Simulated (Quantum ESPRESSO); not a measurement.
## Bands by layer and vacuum level of bilayer T-CdBr2

How far below the vacuum do the levels of bilayer T-CdBr2 lie, and where along the normal do they sit? Spin–orbit coupling is left out of the bands unless a step names it.

Program: Quantum ESPRESSO 7.5. Level of theory: DFT, PBEsol, plane waves, ultrasoft GBRV pseudopotentials, scalar-relativistic. Results are calculated unless marked as measured.

## Step 1: The structure

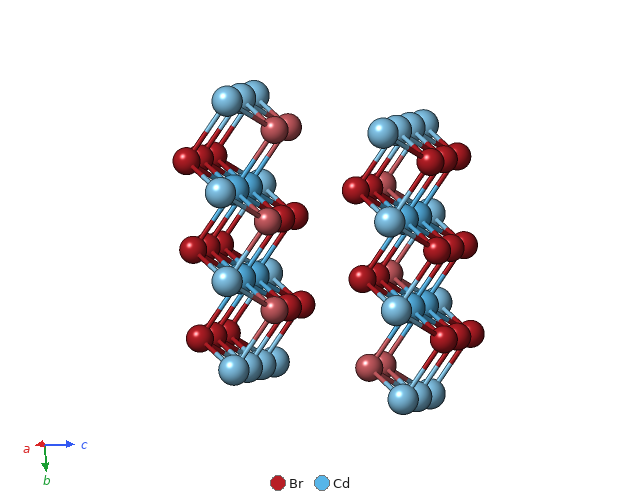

The starting structure, seen from the side, with the c axis across the page (bromine red, cadmium blue). 2×2×1 cells are drawn. Some periodic images of atoms are drawn too.

The cell holds 6 atoms: 4 Br and 2 Cd. Its edges and angles: a = 3.950 Å, b = 3.950 Å, c = 24.335 Å, α = 90.0°, β = 90.0°, γ = 120.0°. It derives from CdBr2. How the cell was made: sheets cut from a layered crystal; 2 sheets. Regions: L1, 1 atom (1 Br); L2, 1 atom (1 Cd); L3, 1 atom (1 Br); rest, 3 atoms (2 Br and 1 Cd). Vacuum lies along c.

## Step 2: Relaxing the atoms

Levels and vacuum steps follow bond lengths, so the atoms are relaxed first. A dispersion term is on, which sets the spacing of the sheets.

relax.in reads:

```
&control
  calculation = 'relax'
  prefix = 'pes'
  outdir = './tmp'
  pseudo_dir = './pp'
  tprnfor = .true.
  nstep = 45
  forc_conv_thr = 0.00117
/
&system
  ibrav = 0
  nat = 6
  ntyp = 2
  ecutwfc = 40.0
  ecutrho = 200.0
  occupations = 'smearing'
  nbnd = 34
  smearing = 'fd'
  degauss = 0.00147
  vdw_corr = 'dft-d3'
  dftd3_version = 4
/
&electrons
  conv_thr = 3.6e-08
  mixing_beta = 0.3
  electron_maxstep = 120
  mixing_mode = 'local-TF'
/
&ions
/
ATOMIC_SPECIES
Br 79.9040 br_pbesol_v1.4.uspp.F.UPF
Cd 112.4140 cd_pbesol_v1.uspp.F.UPF
CELL_PARAMETERS angstrom
 3.950000000 0.000000000 0.000000000
 -1.975000000 3.420800345 0.000000000
 0.000000000 0.000000000 24.335000000
ATOMIC_POSITIONS crystal
Br 0.000000000 0.000000000 0.691801931
Cd 0.333333333 0.666666667 0.627867954
Br 0.666666667 0.333333333 0.563933977
Br 0.333333333 0.666666667 0.436066023
Cd 0.666666667 0.333333333 0.372132046
Br 0.000000000 0.000000000 0.308198069
K_POINTS automatic
6 6 1 0 0 0
```

On the command line:

```bash
$ OMP_NUM_THREADS=1 mpirun -n 4 pw.x -nk 4 -in relax.in > relax.out
```

The log of the run:

```text
Program PWSCF v.7.5 starts

     This program is part of the open-source Quantum ESPRESSO suite
     for quantum simulation of materials; please cite
         "P. Giannozzi et al., J. Phys.:Condens. Matter 21 395502 (2009);
         "P. Giannozzi et al., J. Phys.:Condens. Matter 29 465901 (2017);
         "P. Giannozzi et al., J. Chem. Phys. 152 154105 (2020);
          URL
     in publications or presentations arising from this work. More details at

     Parallel version (MPI & OpenMP), running on       4 processor cores
     Number of MPI processes:                 4
     Threads/MPI process:                     1

     MPI processes distributed on     1 nodes
     127446 MiB available memory on the printing compute node when the environment starts

     Current dimensions of program PWSCF are:
     Max number of different atomic species (ntypx) = 10
     Max number of k-points (npk) =  40000
     Max angular momentum in pseudopotentials (lmaxx) =  4
     Message from routine setup:
     using ibrav=0 with symmetry is DISCOURAGED, use correct ibrav instead

     K-points division:     npool     =       4
     Subspace diagonalization in iterative solution of the eigenvalue problem:
     a serial algorithm will be used

     G-vector sticks info
     --------------------
     sticks:   dense  smooth     PW     G-vecs:    dense   smooth      PW
     Sum         769     613    187               106059    75569   12215

     Using Slab Decomposition

     bravais-lattice index     =            0
     lattice parameter (alat)  =       7.4644  a.u.
     unit-cell volume          =    2218.9769 (a.u.)^3
     number of atoms/cell      =            6
     number of atomic types    =            2
     number of electrons       =        52.00
     number of Kohn-Sham states=           34
     kinetic-energy cutoff     =      40.0000  Ry
     charge density cutoff     =     200.0000  Ry
     scf convergence threshold =      3.6E-08
     mixing beta               =       0.3000
     number of iterations used =            8  local-TF  mixing
     energy convergence thresh.=      1.0E-04
     force convergence thresh. =      1.2E-03
     Exchange-correlation= SLA  PW   PSX  PSC
                           (   1   4  10   8   0   0   0)
     nstep                     =           45

     celldm(1)=   7.464418  celldm(2)=   0.000000  celldm(3)=   0.000000
     celldm(4)=   0.000000  celldm(5)=   0.000000  celldm(6)=   0.000000

     crystal axes: (cart. coord. in units of alat)
               a(1) = (   1.000000   0.000000   0.000000 )
               a(2) = (  -0.500000   0.866025   0.000000 )
               a(3) = (   0.000000   0.000000   6.160759 )

     reciprocal axes: (cart. coord. in units 2 pi/alat)
               b(1) = (  1.000000  0.577350 -0.000000 )
               b(2) = (  0.000000  1.154701  0.000000 )
               b(3) = (  0.000000 -0.000000  0.162318 )

     PseudoPot. # 1 for Br read from file:
     ./pp/br_pbesol_v1.4.uspp.F.UPF
     Pseudo is Ultrasoft + core correction, Zval =  7.0
     Generated by new atomic code, or converted to UPF format
     Using radial grid of  879 points,  6 beta functions with:
                l(1) =   0
                l(2) =   0
                l(3) =   1
                l(4) =   1
                l(5) =   2
                l(6) =   2
     Q(r) pseudized with  8 coefficients,  rinner =    1.200   1.200   1.200
                                                       1.200   1.200

     PseudoPot. # 2 for Cd read from file:
     ./pp/cd_pbesol_v1.uspp.F.UPF
     Pseudo is Ultrasoft + core correction, Zval = 12.0
     Generated by new atomic code, or converted to UPF format
     Using radial grid of  889 points,  6 beta functions with:
                l(1) =   0
                l(2) =   0
                l(3) =   1
                l(4) =   1
                l(5) =   2
                l(6) =   2
     Q(r) pseudized with  6 coefficients,  rinner =    1.000   1.000   1.000
                                                       1.000   1.000

     atomic species   valence    mass     pseudopotential
     Br                7.00    79.90400     Br( 1.00)
     Cd               12.00   112.41400     Cd( 1.00)

     12 Sym. Ops., with inversion, found

   Cartesian axes

     site n.     atom                  positions (alat units)
         1        Br     tau(   1) = (   0.0000000   0.0000000   4.2620253  )
         2        Cd     tau(   2) = (  -0.0000000   0.5773503   3.8681435  )
         3        Br     tau(   3) = (   0.5000000   0.2886751   3.4742616  )
         4        Br     tau(   4) = (  -0.0000000   0.5773503   2.6864979  )
         5        Cd     tau(   5) = (   0.5000000   0.2886751   2.2926160  )
         6        Br     tau(   6) = (   0.0000000   0.0000000   1.8987342  )

     --------------------------------------------
     DFT-D3 Dispersion Correction (3-body terms):
     --------------------------------------------
       Reference C6 values for interpolation:

         atom   Coordination number   C6
         Br         0.000           334.26
         Br         0.997           338.48
         Cd         0.000           936.38
         Cd         1.954           526.90

       Values used:

         atom   Coordination number  R0_AB[au]  C6      C8
         Br         2.997            3.181    338.47  21401.43
         Cd         5.878            3.271    526.90  49267.81
         Br         3.106            3.181    338.47  21401.43
         Br         3.106            3.181    338.47  21401.43
         Cd         5.878            3.271    526.90  49267.81
         Br         2.997            3.181    338.47  21401.43

         Molecular C6 ( Ry / a.u.^6 ) =     14230.67

     number of k points=     7  Fermi-Dirac smearing, width (Ry)=  0.0015
                       cart. coord. in units 2pi/alat
        k(    1) = (   0.0000000   0.0000000   0.0000000), wk =   0.0555556
        k(    2) = (   0.0000000   0.1924501   0.0000000), wk =   0.3333333
        k(    3) = (   0.0000000   0.3849002   0.0000000), wk =   0.3333333
        k(    4) = (   0.0000000  -0.5773503   0.0000000), wk =   0.1666667
        k(    5) = (   0.1666667   0.2886751   0.0000000), wk =   0.3333333
        k(    6) = (   0.1666667   0.4811252   0.0000000), wk =   0.6666667
        k(    7) = (   0.3333333   0.5773503   0.0000000), wk =   0.1111111

     Dense  grid:   106059 G-vectors     FFT dimensions: (  36,  36, 216)

     Smooth grid:    75569 G-vectors     FFT dimensions: (  32,  32, 192)

     Estimated max dynamical RAM per process >     179.10 MB

[...]
atom    6 type  1   force =     0.00000000    0.00000000   -0.00040620

     Total force =     0.002254     Total SCF correction =     0.000051
     Energy error            =      1.3E-05 Ry
     Gradient error          =      1.3E-03 Ry/Bohr

     number of scf cycles    =   4
     number of bfgs steps    =   3

     energy             old  =    -391.4761037440 Ry
     energy             new  =    -391.4761168503 Ry

     CASE: energy            _new < energy            _old

     new trust radius        =       0.0040857867 bohr
     new conv_thr            =       0.0000000004 Ry

ATOMIC_POSITIONS (crystal)
[...]
Cd               0.6666666670        0.3333333330        0.3722980109
Br               0.0000000000        0.0000000000        0.3080707963

     XML data file
     NEW-OLD atomic charge density approx. for the potential

     Check: negative core charge=   -0.000001

[...]
per-process dynamical memory:   100.2 Mb

     Self-consistent Calculation

[...]
Threshold (ethr) on eigenvalues was too large:
     Diagonalizing with lowered threshold

[...]
total energy              =    -391.47613089 Ry
[...]
iteration #  5     ecut=    40.00 Ry     beta= 0.30
     Davidson diagonalization with overlap
     ethr =  1.78E-10,  avg # of iterations =  7.1

[...]
total cpu time spent up to now is      306.4 secs

     total energy              =    -391.47613094 Ry
     estimated scf accuracy    <       0.00000005 Ry

     iteration #  6     ecut=    40.00 Ry     beta= 0.30
     Davidson diagonalization with overlap
     ethr =  9.95E-11,  avg # of iterations =  2.0

     negative rho (up, down):  4.852E-02 0.000E+00

     total cpu time spent up to now is      312.3 secs

     total energy              =    -391.47613094 Ry
     estimated scf accuracy    <       0.00000001 Ry

     iteration #  7     ecut=    40.00 Ry     beta= 0.30
     Davidson diagonalization with overlap
     ethr =  2.62E-11,  avg # of iterations =  5.3

     negative rho (up, down):  4.852E-02 0.000E+00

     total cpu time spent up to now is      319.1 secs

     total energy              =    -391.47613094 Ry
     estimated scf accuracy    <       0.00000001 Ry

     iteration #  8     ecut=    40.00 Ry     beta= 0.30
     Davidson diagonalization with overlap
     ethr =  2.46E-11,  avg # of iterations =  2.0

     negative rho (up, down):  4.852E-02 0.000E+00

     total cpu time spent up to now is      324.1 secs

     total energy              =    -391.47613094 Ry
     estimated scf accuracy    <          3.9E-09 Ry

     iteration #  9     ecut=    40.00 Ry     beta= 0.30
     Davidson diagonalization with overlap
     ethr =  7.50E-12,  avg # of iterations =  3.7

     negative rho (up, down):  4.853E-02 0.000E+00

     total cpu time spent up to now is      330.2 secs

     total energy              =    -391.47613094 Ry
     estimated scf accuracy    <          3.4E-09 Ry

     iteration # 10     ecut=    40.00 Ry     beta= 0.30
     Davidson diagonalization with overlap
     ethr =  6.45E-12,  avg # of iterations =  6.3

     negative rho (up, down):  4.853E-02 0.000E+00

     total cpu time spent up to now is      336.8 secs

     total energy              =    -391.47613094 Ry
     estimated scf accuracy    <          2.0E-09 Ry

     iteration # 11     ecut=    40.00 Ry     beta= 0.30
     Davidson diagonalization with overlap
     ethr =  3.79E-12,  avg # of iterations =  2.0

     negative rho (up, down):  4.853E-02 0.000E+00

     total cpu time spent up to now is      341.8 secs

     total energy              =    -391.47613094 Ry
     estimated scf accuracy    <          1.6E-09 Ry

     iteration # 12     ecut=    40.00 Ry     beta= 0.30
     Davidson diagonalization with overlap
     ethr =  3.15E-12,  avg # of iterations =  2.0

     negative rho (up, down):  4.853E-02 0.000E+00

     total cpu time spent up to now is      345.3 secs

     End of self-consistent calculation

          k = 0.0000 0.0000 0.0000 (  9483 PWs)   bands (ev):

[...]
6.0900   6.4275

          k = 0.0000 0.1925 0.0000 (  9533 PWs)   bands (ev):

[...]
5.6517   6.1045

          k = 0.0000 0.3849 0.0000 (  9509 PWs)   bands (ev):

[...]
6.6365   6.7045

          k = 0.0000-0.5774 0.0000 (  9426 PWs)   bands (ev):

[...]
6.6226   6.7409

          k = 0.1667 0.2887 0.0000 (  9497 PWs)   bands (ev):

[...]
6.1289   6.3063

          k = 0.1667 0.4811 0.0000 (  9438 PWs)   bands (ev):

   -14.9834 -14.9346 -14.8836 -14.8661  -8.4379  -8.4322  -8.3605  -8.3579
    -8.2504  -8.2337  -8.1743  -8.1687  -8.1260  -8.1210  -5.2756  -5.1406
    -4.3615  -4.2008  -3.5689  -3.4683  -3.1984  -3.0015  -2.3078  -2.0668
    -2.0142  -1.7520   2.4843   2.7489   4.9199   5.3141   5.9398   6.3121
     6.5292   7.0093

          k = 0.3333 0.5774 0.0000 (  9420 PWs)   bands (ev):

   -14.8974 -14.8974 -14.8584 -14.8584  -8.3388  -8.3315  -8.3313  -8.3313
    -8.2099  -8.2099  -8.2081  -8.2080  -8.1744  -8.1744  -5.1966  -5.1966
    -4.0515  -3.9876  -3.9876  -3.8569  -3.6098  -3.6098  -2.2028  -2.1062
    -2.1062  -2.0089   2.8281   2.8281   5.4070   5.7358   5.7358   6.1043
     7.5058   7.5058

     the Fermi energy is    -1.0698 ev

!    total energy              =    -391.47613093 Ry
     estimated scf accuracy    <          2.9E-10 Ry
     smearing contrib. (-TS)   =      -0.00000000 Ry
     internal energy E=F+TS    =    -391.47613093 Ry

     The total energy is F=E-TS. E is the sum of the following terms:
     one-electron contribution =   -1584.78064194 Ry
     hartree contribution      =     815.78896369 Ry
     xc contribution           =    -156.86986752 Ry
     ewald contribution        =     534.47181128 Ry
     DFT-D3 Dispersion         =      -0.08639644 Ry

     convergence has been achieved in  12 iterations

     negative rho (up, down):  4.853E-02 0.000E+00

     Forces acting on atoms (cartesian axes, Ry/au):

     atom    1 type  1   force =     0.00000000    0.00000000   -0.00008008
     atom    2 type  2   force =    -0.00000000    0.00000000   -0.00056193
     atom    3 type  1   force =     0.00000000    0.00000000   -0.00106544
     atom    4 type  1   force =     0.00000000    0.00000000    0.00106544
     atom    5 type  2   force =     0.00000000   -0.00000000    0.00056193
     atom    6 type  1   force =     0.00000000    0.00000000    0.00008008

     Total force =     0.001707     Total SCF correction =     0.000098
     Energy error            =      1.4E-05 Ry
     Gradient error          =      1.1E-03 Ry/Bohr

     bfgs converged in   5 scf cycles and   4 bfgs steps
     (criteria: energy <  1.0E-04 Ry, force <  1.2E-03 Ry/Bohr)

     End of BFGS Geometry Optimization

     Final energy             =    -391.4761309324 Ry

     File ./tmp/pes.bfgs deleted, as requested
Begin final coordinates

ATOMIC_POSITIONS (crystal)
Br               0.0000000000        0.0000000000        0.6919292037
Cd               0.3333333330        0.6666666670        0.6277019891
Br               0.6666666670        0.3333333330        0.5637105119
Br               0.3333333330        0.6666666670        0.4362894881
Cd               0.6666666670        0.3333333330        0.3722980109
Br               0.0000000000        0.0000000000        0.3080707963
End final coordinates

     XML data file, charge density, pseudopotentials, collected wavefunctions

     Called by init_run:

     Called by electrons:

     Called by c_bands:

     Called by *egterg:

     Called by h_psi:
                                        0.00s GPU  (     655 calls)

     General routines

     Parallel routines

=------------------------------------------------------------------------------=
   JOB DONE.
=------------------------------------------------------------------------------=
```

Wall time 5.8 min (4 MPI ranks of Intel Xeon at 2.50GHz (Skylake/Cascade Lake), shared host).

Step by step:

```csv
step,energy less that of the first step (eV),largest force (eV/Å)
1,0.0000,0.0424
2,-0.0002,0.0429
3,-0.0003,0.0385
4,-0.0005,0.0340
5,-0.0007,0.0274
```

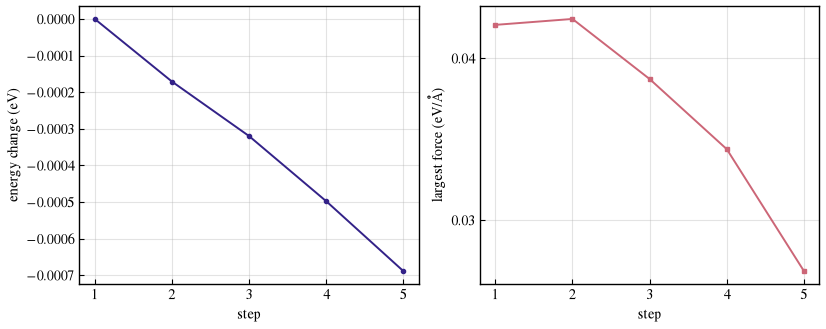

Energy and largest force along the relaxation.

Final coordinates:

```cif
data_structure
_symmetry_space_group_name_H-M 'P 1'
_symmetry_Int_Tables_number 1
_cell_length_a 3.9500
_cell_length_b 3.9500
_cell_length_c 24.3350
_cell_angle_alpha 90.000
_cell_angle_beta 90.000
_cell_angle_gamma 120.000
_cell_volume 328.82
loop_
_atom_site_label
_atom_site_type_symbol
_atom_site_fract_x
_atom_site_fract_y
_atom_site_fract_z
_atom_site_occupancy
Br1 Br 0.00000 0.00000 0.69193 1
Cd2 Cd 0.33333 0.66667 0.62770 1
Br3 Br 0.66667 0.33333 0.56371 1
Br4 Br 0.33333 0.66667 0.43629 1
Cd5 Cd 0.66667 0.33333 0.37230 1
Br6 Br 0.00000 0.00000 0.30807 1
```

This step gave:

* free energy: -5326.3041 eV
* Fermi energy: -1.070 eV
* gap on the k-mesh: 3.042 eV

First to last step the energy falls by 0.001 eV; the largest move, 0.005 Å, is that of Br3 and 1 other atom alike.

[end of part 1 of 3]

[Logs are printed without paths, hosts, clocks, repeated set-up lines and the standing remarks that a program may print on its own settings, such as how far it seeks lower states.]

[Hosts, paths, dates, database ids (printed as entryN), source tags and the programs' standing remarks are cut or masked in the printed files.]

[Maps of the electrostatic potential energy from the unnamed code leave out the sawtooth potential of an applied field or a dipole correction, so their vacuum need not be flat; work functions include it.]
